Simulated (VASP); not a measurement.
# Bands of AgCl along high-symmetry lines, by element

AgCl (space group Fm3̄m, No. 225), with a = 5.470 Å. Calculated in VASP with the LDA functional and spin–orbit coupling (8 × 8 × 8 k-points). The size of the dots shows how much of each state lies on each element, as shares of the weight projected on atoms.

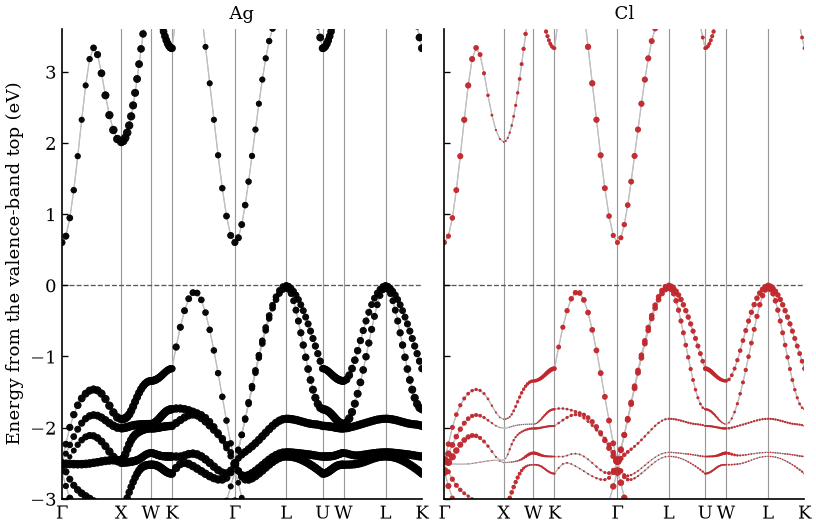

At the valence-band top, at L, 60 % of the weight lies on Ag and 40 % on Cl. At the conduction-band bottom, at Γ, 67 % of the weight lies on Ag and 33 % on Cl. Along this path the valence-band top lies at L and the conduction-band bottom at Γ. That makes an indirect gap of 0.60 eV. Vertical transitions start at 2.87 eV, between Γ and K (about 13 % of the way from Γ). Gaps from LDA tend to fall short of measured ones, often by a third or more.

Cost of the run (VASP, SCF and bands, LDA, spin-orbit, AgCl, 2 atoms, k-mesh 8×8×8, cutoff 400 eV): 2.2 min of wall time on 4 MPI ranks of AMD EPYC 7R43 (Zen 3), shared host.
